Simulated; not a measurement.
## Single-point calculation of EuNiSi3

System: EuNiSi3 (I4mm, 5 atoms in the cell).
Method: DFT r2SCAN, scalar-relativistic, plane waves, PAW, spin-polarised.

The structure derives from a Materials Project entry. Figures and captions count atoms from 1; the log counts them from 0 in places.

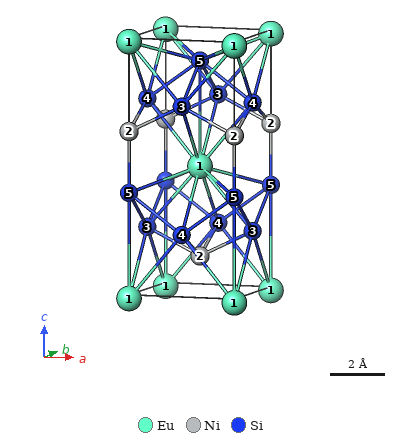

**Figure 1.** The structure as given in the input (ball-and-stick view of the cell 2 times as large as that of the calculation, set on its symmetry axes, seen slightly off an axis; atoms are numbered from 1 in the order of the input). An atom can appear more than once, as a periodic image.

**The input**
```yaml
crystal:
  lattice:
    - [-2.0715799, 2.0715799, 4.8036237]
    - [2.0715799, -2.0715799, 4.8036237]
    - [2.0715799, 2.0715799, -4.8036237]
  atoms:
    - { symbol: Eu, position: [0.98565035, 0.98565035, 0.0], spin: 7.0 }
    - { symbol: Ni, position: [0.63595466, 0.63595466, 0.0], spin: 0.8 }
    - { symbol: Si, position: [0.74090589, 0.24090589, 0.5] }
    - { symbol: Si, position: [0.24090589, 0.74090589, 0.5] }
    - { symbol: Si, position: [0.39658321, 0.39658321, 0.0] }
basis:
  ecutwfc: 500
kpoints:
  mp_grid: { grid: [6, 6, 6] }
hamiltonian:
  xc: r2scan
scf:
  occupations: { method: gaussian, width: 0.1 }
  lower_state_search: "off"
output:
  forces: true
  stress: true
  eigenvalues: true
  populations: true
  hubbard: { sites: [{ species: Eu, l: f }] }
magnetization:
  spin_polarized: true
```

Command:
```bash
dft run input.yaml --threads 8 --pin off --max-ram 14336MiB --backend cpu --events-out ev --progress --plain --runs-dir out
```

**Output**
```
Eu: projections on atomic orbitals take those of the free atom [Kr 4d10] 4f7 5s2 5p6 5d0 6s2, of charge +0.00 (hamiltonian.pseudopotentials.projection_atoms); the dataset's partial waves leave at most 1.0e-3 of an orbital's norm unspanned inside its sphere
Engine: dft, x86_64-unknown-linux-gnu
Pseudopotentials: kind: paw
Pseudopotential: Eu, paw, valence charge 17, recommended cutoff 500 eV (meta_gga), Eu.paw
Pseudopotential: Ni, paw, valence charge 18, recommended cutoff 500 eV (meta_gga), Ni.paw
Pseudopotential: Si, paw, valence charge 4, recommended cutoff 500 eV (meta_gga), Si.paw
Functional definition: r2SCAN
  parameter k0 = 0.174
  parameter k1 = 0.065
  parameter a1 = 4.9479
  exchange = r2scan_x(k0 = k0, k1 = k1, a1 = a1)
  correlation = r2scan_c
Crystal: 5 atoms, lattice volume = 82.458 Å³
Basis set: ecut = 500 eV, 2105 PW (Γ), exchange–correlation on 180×180×180 points (64 copies of the dense FFT grid, shifted against one another)
Bands: 33, of which v1, the nominal top of the filled ones, is band 24 counted from 1 (23 counted from 0)
Symmetry: 8 space group operations
Space group: I4mm (ITA 107), of the structure as read, at distance tolerance 4.4e-5 Å
Magnetic group: BNS 107.227 (UNI 887), of the structure as read, at distance tolerance 4.4e-5 Å
k-points: 30 of 216 (time reversal used)
Non-local potential: Eu, projectors of the file, l = 0: 3, l = 1: 2, l = 2: 2, l = 3: 3
Non-local potential: Ni, projectors of the file, l = 0: 3, l = 1: 2, l = 2: 3, l = 3: 1
Non-local potential: Si, projectors of the file, l = 0: 2, l = 1: 2, l = 2: 2
PAW form: soft (Blöchl's): semilocal exchange-correlation on the pseudo side does not see the compensation charge
PAW frozen core: Eu, regenerated for the run's functional (the file was generated under x = pbe(κ = 0.804, μ = 0.2195149727645171), c = pbe(β = 0.06672455060314922))
PAW frozen core: Ni, regenerated for the run's functional (the file was generated under x = pbe(κ = 0.804, μ = 0.2195149727645171), c = pbe(β = 0.06672455060314922))
PAW frozen core: Si, regenerated for the run's functional (the file was generated under x = pbe(κ = 0.804, μ = 0.2195149727645171), c = pbe(β = 0.06672455060314922))
PAW one-centre angular grid: Eu, 2702 points (default); XC on 160 Gauss nodes
PAW one-centre angular grid: Ni, 590 points (default); XC on 160 Gauss nodes
PAW one-centre angular grid: Si, 302 points (default); XC on 160 Gauss nodes
Initial density: superposition of atomic densities (chi_scale 0.1, normalization cell)
Starting moments: Σ|m| = 7.8 μB on 2 of 5 sites
Initial wavefunctions: pseudopotential atomic-orbital guess
Functional: x = r2scan, c = r2scan; τ floored in thin density (d = 2e-4 eV/Å³)
SCF iter   1: F=-16539.319643 eV  HF=-16541.972117 eV  |F-HF|=2.65e0  |Δ(HF+E_count)|=         —  Δρ=1.98e-1 (↑1.98e-1 ↓1.88e-1)  dr2=8.60e0  dr2_τ=3.44e-1  dr2_m=2.64e1  M=7.042 μB ∫|m|=7.399 μB  β_m=0.30  ethr=3.10e-3  ⟨swp⟩=6.5  Hψ=9154  notcnv=0
preconditioner: auto → Kerker (q_TF=auto, 2.484 Å⁻¹)  [metal: Δε(μ)=0.019 eV  Ē_g=9.519 eV  σ=0.100 eV  W_gap=0.11  n_scr=22 (ndim 8)  ℏωp=24.9 eV  f_vac=0.000  D(μ)=1.70/eV (n_scr^D=10)]
spin=Collinear: Kerker preconditioning applied to the charge; magnetization (m = ρ↑ − ρ↓) channel mixes plain (no charge-response kernel on spin).
SCF iter   2: F=-16544.898657 eV  HF=-16543.128792 eV  |F-HF|=1.77e0  |Δ(HF+E_count)|=    1.16e0  Δρ=1.41e-1 (↑1.41e-1 ↓1.23e-1)  dr2=1.21e0  dr2_τ=1.10e-1  dr2_m=1.28e1  M=7.014 μB ∫|m|=7.406 μB  β_m=0.30  ethr=3.10e-3  ⟨swp⟩=3.4  Hψ=5091  notcnv=0  defer=89  κ⁻¹=1.0e0(r=1)
SCF iter   3: F=-16544.671391 eV  HF=-16544.446479 eV  |F-HF|=2.25e-1  |Δ(HF+E_count)|=    1.32e0  Δρ=9.19e-2 (↑8.58e-2 ↓9.19e-2)  dr2=1.45e0  dr2_τ=4.70e-2  dr2_m=5.78e0  M=6.789 μB ∫|m|=7.226 μB  β_m=0.30  ethr=2.58e-3  ⟨swp⟩=2.3  Hψ=4119  notcnv=0  defer=94  κ⁻¹=3.6e-2(r=2)
SCF iter   4: F=-16545.397447 eV  HF=-16544.989624 eV  |F-HF|=4.08e-1  |Δ(HF+E_count)|=   5.43e-1  Δρ=7.17e-2 (↑7.17e-2 ↓6.37e-2)  dr2=4.44e-1  dr2_τ=2.39e-2  dr2_m=3.41e0  M=6.866 μB ∫|m|=7.288 μB  β_m=0.30  ethr=2.58e-3  ⟨swp⟩=2.5  Hψ=2776  notcnv=0  defer=94  κ⁻¹=7.4e-3(r=3)
SCF iter   5: F=-16544.276678 eV  HF=-16545.355414 eV  |F-HF|=1.08e0  |Δ(HF+E_count)|=   3.66e-1  Δρ=4.63e-2 (↑2.35e-2 ↓4.63e-2)  dr2=1.26e0  dr2_τ=1.71e-2  dr2_m=7.25e-1  M=6.617 μB ∫|m|=6.960 μB  β_m=0.30  ethr=9.44e-4  ⟨swp⟩=3.4  Hψ=4733  notcnv=0  defer=127  κ⁻¹=2.5e-4(r=4)
SCF iter   6: F=-16545.316033 eV  HF=-16545.460390 eV  |F-HF|=1.44e-1  |Δ(HF+E_count)|=   1.05e-1  Δρ=5.36e-2 (↑5.36e-2 ↓3.44e-2)  dr2=3.01e-1  dr2_τ=1.40e-2  dr2_m=1.46e0  M=6.921 μB ∫|m|=7.289 μB  β_m=0.30  ethr=9.44e-4  ⟨swp⟩=3.5  Hψ=4201  notcnv=0  defer=128  κ⁻¹=1.8e-5(r=5)
SCF iter   7: F=-16544.945300 eV  HF=-16545.624577 eV  |F-HF|=6.79e-1  |Δ(HF+E_count)|=   1.64e-1  Δρ=5.15e-2 (↑5.15e-2 ↓2.43e-2)  dr2=6.64e-1  dr2_τ=1.06e-2  dr2_m=1.06e0  M=6.954 μB ∫|m|=7.309 μB  β_m=0.30  ethr=6.40e-4  ⟨swp⟩=2.2  Hψ=2982  notcnv=0  defer=117  κ⁻¹=9.3e-6(r=6)
SCF iter   8: F=-16545.502676 eV  HF=-16545.576057 eV  |F-HF|=7.34e-2  |Δ(HF+E_count)|=   4.85e-2  Δρ=2.82e-2 (↑2.82e-2 ↓1.71e-2)  dr2=1.18e-1  dr2_τ=6.52e-3  dr2_m=3.83e-1  M=6.830 μB ∫|m|=7.199 μB  β_m=0.30  ethr=6.40e-4  ⟨swp⟩=3.0  Hψ=3283  notcnv=0  defer=111  κ⁻¹=8.1e-6(r=7)
SCF iter   9: F=-16545.583031 eV  HF=-16545.588695 eV  |F-HF|=5.66e-3  |Δ(HF+E_count)|=   1.26e-2  Δρ=1.76e-2 (↑1.76e-2 ↓1.25e-2)  dr2=2.89e-2  dr2_τ=3.02e-3  dr2_m=1.68e-1  M=6.779 μB ∫|m|=7.145 μB  β_m=1.20  ethr=2.51e-4  ⟨swp⟩=2.5  Hψ=2936  notcnv=0  defer=111
Mixer restart at iter 9: flushing history
spin-set hold released at iteration 9 (site moments contracting): the magnetisation degrees of freedom join the quasi-Newton model from the next iteration; the mixer history was flushed
SCF iter  10: F=-16545.587966 eV  HF=-16545.531376 eV  |F-HF|=5.66e-2  |Δ(HF+E_count)|=   5.73e-2  Δρ=6.32e-3 (↑6.32e-3 ↓3.74e-3)  dr2=1.31e-2  dr2_τ=2.24e-3  dr2_m=1.72e-2  M=6.711 μB ∫|m|=7.063 μB  β_m=1.20  ethr=6.16e-5  ⟨swp⟩=2.5  Hψ=4111  notcnv=0  defer=120  κ⁻¹=1.0e0(r=1)
SCF iter  11: F=-16545.600324 eV  HF=-16545.586137 eV  |F-HF|=1.42e-2  |Δ(HF+E_count)|=   5.48e-2  Δρ=3.14e-3 (↑3.14e-3 ↓3.39e-4)  dr2=7.71e-3  dr2_τ=3.36e-6  dr2_m=1.82e-3  M=6.741 μB ∫|m|=7.092 μB  β_m=1.20  ethr=2.79e-5  ⟨swp⟩=2.2  Hψ=3731  notcnv=0  defer=124  κ⁻¹=2.8e-2(r=2)
SCF iter  12: F=-16545.606688 eV  HF=-16545.590705 eV  |F-HF|=1.60e-2  |Δ(HF+E_count)|=   4.57e-3  Δρ=9.83e-4 (↑5.77e-4 ↓9.83e-4)  dr2=1.21e-3  dr2_τ=1.15e-5  dr2_m=1.33e-4  M=6.728 μB ∫|m|=7.073 μB  β_m=1.20  ethr=1.64e-5  ⟨swp⟩=1.6  Hψ=2519  notcnv=0  defer=123  κ⁻¹=7.9e-4(r=3)
SCF iter  13: F=-16545.607892 eV  HF=-16545.599085 eV  |F-HF|=8.81e-3  |Δ(HF+E_count)|=   8.38e-3  Δρ=7.11e-4 (↑2.73e-4 ↓7.11e-4)  dr2=3.90e-4  dr2_τ=1.13e-5  dr2_m=1.14e-4  M=6.724 μB ∫|m|=7.063 μB  β_m=1.20  ethr=2.58e-6  ⟨swp⟩=2.0  Hψ=2740  notcnv=0  defer=123  κ⁻¹=4.7e-4(r=4)
SCF iter  14: F=-16545.608712 eV  HF=-16545.606628 eV  |F-HF|=2.08e-3  |Δ(HF+E_count)|=   7.54e-3  Δρ=4.56e-4 (↑2.07e-4 ↓4.56e-4)  dr2=2.40e-4  dr2_τ=7.78e-7  dr2_m=3.51e-5  M=6.721 μB ∫|m|=7.058 μB  β_m=1.20  ethr=8.29e-7  ⟨swp⟩=2.0  Hψ=3503  notcnv=0  defer=123  κ⁻¹=1.3e-4(r=5)
SCF iter  15: F=-16545.609015 eV  HF=-16545.608507 eV  |F-HF|=5.08e-4  |Δ(HF+E_count)|=   1.88e-3  Δρ=3.58e-4 (↑3.58e-4 ↓1.22e-4)  dr2=1.08e-4  dr2_τ=4.16e-7  dr2_m=2.23e-5  M=6.716 μB ∫|m|=7.061 μB  β_m=1.20  ethr=5.10e-7  ⟨swp⟩=2.0  Hψ=3505  notcnv=0  defer=123  κ⁻¹=4.9e-6(r=6)
SCF iter  16: F=-16545.609094 eV  HF=-16545.608936 eV  |F-HF|=1.58e-4  |Δ(HF+E_count)|=   4.29e-4  Δρ=2.69e-4 (↑2.69e-4 ↓4.63e-5)  dr2=6.05e-5  dr2_τ=5.20e-8  dr2_m=1.24e-5  M=6.714 μB ∫|m|=7.064 μB  β_m=1.20  ethr=2.29e-7  ⟨swp⟩=2.0  Hψ=3505  notcnv=0  defer=123  κ⁻¹=3.3e-6(r=7)
SCF iter  17: F=-16545.609182 eV  HF=-16545.609184 eV  |F-HF|=2.01e-6  |Δ(HF+E_count)|=   2.48e-4  Δρ=8.94e-5 (↑8.94e-5 ↓3.96e-5)  dr2=1.21e-5  dr2_τ=2.22e-8  dr2_m=9.04e-7  M=6.714 μB ∫|m|=7.068 μB  β_m=1.20  ethr=1.29e-7  ⟨swp⟩=2.0  Hψ=3280  notcnv=0  defer=123  κ⁻¹=7.5e-7(r=8)
SCF iter  18: F=-16545.609192 eV  HF=-16545.609190 eV  |F-HF|=2.28e-6  |Δ(HF+E_count)|=   5.29e-6  Δρ=4.55e-5 (↑4.55e-5 ↓1.42e-5)  dr2=1.74e-6  dr2_τ=5.05e-9  dr2_m=2.68e-7  M=6.714 μB ∫|m|=7.070 μB  β_m=1.20  ethr=2.57e-8  ⟨swp⟩=2.0  Hψ=3256  notcnv=0  defer=123  κ⁻¹=1.8e-6(r=8)
SCF iter  19: F=-16545.609193 eV  HF=-16545.609188 eV  |F-HF|=4.86e-6  |Δ(HF+E_count)|=   1.76e-6  Δρ=2.20e-5 (↑2.20e-5 ↓6.52e-6)  dr2=3.50e-7  dr2_τ=5.80e-9  dr2_m=1.03e-7  M=6.713 μB ∫|m|=7.070 μB  β_m=1.20  ethr=3.70e-9  ⟨swp⟩=2.0  Hψ=3266  notcnv=0  defer=123  κ⁻¹=3.1e-6(r=8)
SCF iter  20: F=-16545.609193 eV  HF=-16545.609191 eV  |F-HF|=2.32e-6  |Δ(HF+E_count)|=   2.98e-6  Δρ=8.69e-6 (↑8.69e-6 ↓7.81e-6)  dr2=1.04e-7  dr2_τ=2.12e-9  dr2_m=2.34e-8  M=6.713 μB ∫|m|=7.070 μB  β_m=1.20  ethr=7.45e-10  ⟨swp⟩=2.0  Hψ=2904  notcnv=0  defer=123  κ⁻¹=1.4e-5(r=8)
SCF iter  21: F=-16545.609193 eV  HF=-16545.609193 eV  |F-HF|=8.76e-8  |Δ(HF+E_count)|=   2.51e-6  Δρ=3.07e-6 (↑2.27e-6 ↓3.07e-6)  dr2=1.59e-8  dr2_τ=1.26e-10  dr2_m=8.57e-10  M=6.713 μB ∫|m|=7.070 μB  ethr=2.13e-10  ⟨swp⟩=13.2  Hψ=10492  notcnv=0
SCF 1 converged in 21 iterations: F = -16545.609193 eV  dr2 = 1.59e-8
  greatest PAW one-centre occupation: 1.001 electrons in one spin orbital (limit 2), on the Ni atom at site 1 (counted from 0), in its partial waves of l = 1
```

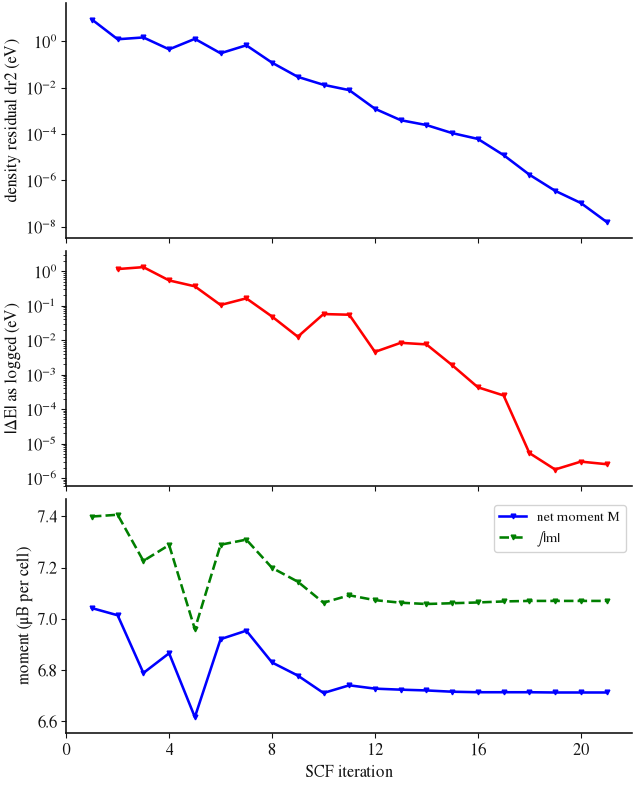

**Figure 2.** Convergence of the self-consistent field: density residual dr2, size of the energy change and magnetic moment against the SCF iteration. The residual falls unevenly and jumps up by a factor of two or more 2 times on the way down. The net moment goes from 7.0 to 6.7 μB per cell.

```
this state was not tested for a lower state beside it, because the mixer in use, unlike msr1, does not test its closes by its own steps (another_mixer; see scf.mixing.algorithm and scf.lower_state_search)
SCF converged after 21 iterations
Magnetization: 6.7135 μB (26.8567 up, 20.1433 down)
Absolute magnetization: 7.0705 μB (∫|ρ↑−ρ↓|, with the PAW one-centre terms)
Spin contamination: 0.1611 ħ² per cell (⟨S²⟩ above its minimum at these occupations)
Per-site moments (μB) at R_I (Å): [(6.674726254714658, 1.258976221890463), (-0.036236731319475815, 0.9486265555167763), (-0.02435518392553546, 0.9503714351626019), (-0.024355183925535366, 0.9503714351626019), (-0.02570507688757764, 0.9486265555167763)]
Free energy (F): -16545.609193 eV
Harris-Foulkes:  -16545.609193 eV  (|F-HF|=8.76e-8)
Internal energy: -16545.601712 eV  (E = F + TS)
E sigma→0 (E₀):  -16545.605453 eV
Entropy (-TS):   -0.007481 eV (-1.496 meV/atom)
Fermi energy:    12.659367 eV
--- Per-component energies (eV) ---
  E_band       = -324.886700
  E_kinetic    = 767.530313
  E_local      = -6979.364131  (includes V_loc(G=0)·N_el)
  E_nonlocal   = 1171.569588
  E_hartree    = 2983.649945
  E_xc         = -411.337105
  E_vxc        = -502.769763  (∫ρ·V_xc dr)
  E_paw        = -9602.213862  (= ΣΔE_a)
  E_vpaw       = -777.772766  (= ΣTr[D̂ρ^β])
  E_aug_tail   = 0.000254  (compensation charges beyond the density's cutoff)
  E_vtau       = 28.613865  (kinetic-family band-sum trace: ∫τ·v_τ [+ j·A + Jᵃ·Aᵃ] dr)
  E_ewald      = -4475.188090
  E_core_change = -0.248624  (= ΣΔE_core)
  E_smearing   = -0.007481  (= −TS)
  E_closure    = 0.000000  (closes the sum)
  Σ components = -16545.609193   (vs F -16545.609193, Δ=0.00e0)
--- Forces (eV/Å), atoms counted from 1 ---
  atom   1  Eu     0.00000000     0.00000000     0.00999158
  atom   2  Ni     0.00000000     0.00000000     0.06306699
  atom   3  Si     0.00000000     0.00000000    -0.07665166
  atom   4  Si    -0.00000000    -0.00000000    -0.07665166
  atom   5  Si    -0.00000000    -0.00000000     0.08020452
  max |Σ_I F_I| component: 4.02e-5 eV/Å
--- Stress (GPa, compression-positive) ---
       -1.687435       0.000000       0.000000
        0.000000      -1.687435       0.000000
       -0.000000       0.000000      -1.059765
  P = ⅓ Tr σ = -1.4782 GPa (-14.782 kbar)
--- Band table (eV; the first three rows and the last of 60) ---
  k-point 0 ↑: bands = ["-94.6663", "-53.5924", "-53.5924", "-53.5644", "-29.8483", "-8.1168", "-7.9707", "-7.9707", "-0.1718", "5.9971", "7.1615", "7.7124", "7.7124", "8.1648", "9.7375", "10.0250", "10.1675", "10.7699", "10.7699", "11.8320", "11.8320", "12.1687", "12.1687", "12.2056", "12.3008", "12.3204", "13.2587", "13.2706", "13.2706", "13.3597", "15.7013", "17.5776", "17.5776"]
  k-point 1 ↑: bands = ["-94.6663", "-53.5924", "-53.5924", "-53.5643", "-29.8454", "-8.1069", "-8.0227", "-8.0086", "0.3516", "5.5366", "5.8224", "7.3070", "8.6523", "8.7410", "9.7686", "10.0237", "10.2627", "10.6654", "10.9594", "11.0458", "11.8605", "12.1555", "12.1659", "12.2182", "12.2241", "12.3048", "12.3549", "12.8823", "14.2135", "15.2690", "15.2920", "16.6843", "17.4793"]
  k-point 2 ↑: bands = ["-94.6663", "-53.5925", "-53.5925", "-53.5643", "-29.8397", "-8.1071", "-8.0843", "-8.0836", "1.7355", "4.2592", "5.0833", "6.9554", "8.2983", "9.0424", "9.1384", "9.9305", "10.2757", "10.2913", "10.4226", "10.7686", "12.1348", "12.1359", "12.1647", "12.1866", "12.2263", "12.2457", "12.2859", "14.2274", "15.3939", "15.7162", "16.8824", "17.3127", "17.4526"]
  k-point 29 ↓: bands = ["-94.7068", "-53.6296", "-53.6296", "-53.6112", "-26.2801", "-5.7398", "-5.4184", "-5.4184", "0.7879", "3.9972", "6.7212", "8.0970", "8.0970", "8.9544", "10.0431", "10.2084", "10.2084", "10.6160", "12.1685", "13.8912", "14.0138", "14.0138", "14.9919", "15.8822", "16.2683", "16.2683", "16.3225", "16.5725", "17.0046", "17.0046", "17.9874", "18.3167", "18.6536"]
--- Löwdin populations: 5 sites ---
  site symbol       q [e]    m [muB]
     0     Eu     17.2474     6.9032
     1     Ni     17.4489    -0.0333
     2     Si      3.9769    -0.0446
     3     Si      3.9769    -0.0446
     4     Si      3.9788    -0.0658
  spilling = 0.007896 (of n_electrons = 47.000000)
--- Occupation matrices: 1 shell (Löwdin-built; ε = 2.00e-2, provisional) ---
  Eu0 f_4F: site group C4v (4mm)
  Eu0 f_4F up     Tr n = 6.7406  λ = 0.953 0.953 0.954 0.958 0.962 0.981 0.981  [7× z3 0.14 E(0.57)]
  Eu0 f_4F dn     Tr n = 0.0487  λ = 0.004 0.004 0.007 0.008 0.008 0.008 0.010  [7× z3 0.14 E(0.57)]
  Tr n, λ and their labels are of the run-group-symmetrised matrices; stabiliser: 8 of 16 elements of G0×{1,Θ} (closed), max defect 2.6e-15 at τ = 4.2e-3
```

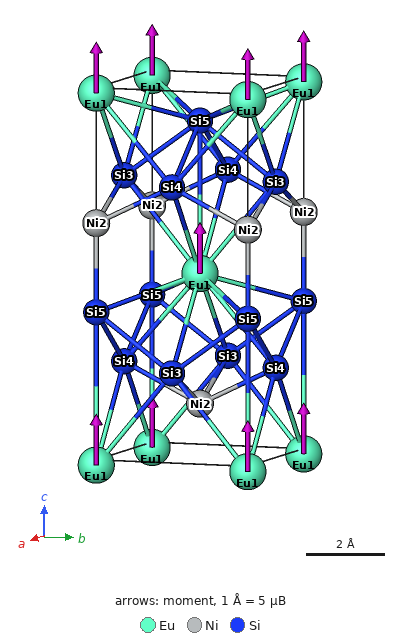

**Figure 3.** Magnetic moments of the sites as pink arrows (ball-and-stick view of the cell 2 times as large as that of the calculation, set on its symmetry axes, seen slightly off an axis; atoms are numbered from 1 in the order of the input); small moments hardly show. The run is collinear, so the axis drawn is arbitrary. Site moments: Eu1 (6.67 μB). They are counted near the atoms and needn't add up to the moment of the cell.

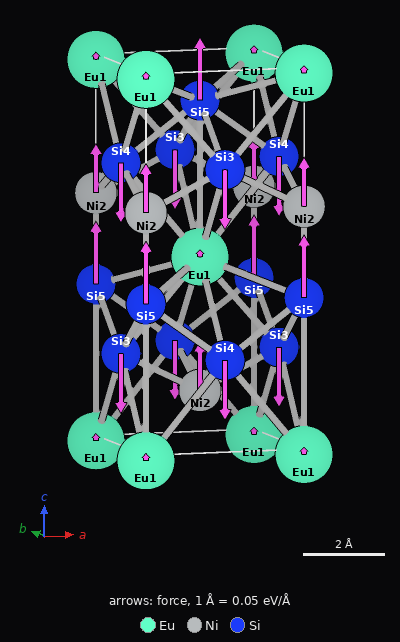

**Figure 4.** Forces on the atoms as pink arrows (ball-and-stick view of the cell 2 times as large as that of the calculation, set on its symmetry axes, seen slightly off an axis; atoms are numbered from 1 in the order of the input). The largest act on all 3 Si atoms (0.08 eV/Å); Ni2 (0.06 eV/Å). The geometry is not a stationary point of this energy.

**Key numbers**

```json
{"quantity": "outcome", "value": "converged"}
{"quantity": "space group (tolerance 0.01 Å)", "value": "I4mm (107)"}
{"quantity": "electrons treated", "value": "47"}
{"quantity": "free energy", "value": "−16545.6092 eV"}
{"quantity": "Fermi energy", "value": "12.659 eV"}
{"quantity": "gap on the k-point mesh", "value": "none (metallic)"}
{"quantity": "net moment of the cell", "value": "6.71 μB"}
{"quantity": "integrated absolute moment", "value": "7.07 μB"}
{"quantity": "pressure", "value": "−1.48 GPa"}
{"quantity": "largest force (length of the vector)", "value": "0.080 eV/Å"}
{"quantity": "hardware", "value": "8 threads of AMD EPYC (Zen 3), 32 GiB of memory available, shared host"}
{"quantity": "wall time", "value": "14 s (CPU time 1.7 min)"}
{"quantity": "peak memory", "value": "0.94 GiB"}
```

**Notes**

The electronic state found may not be the lowest one. The program warns: the state was not tested for a lower one.
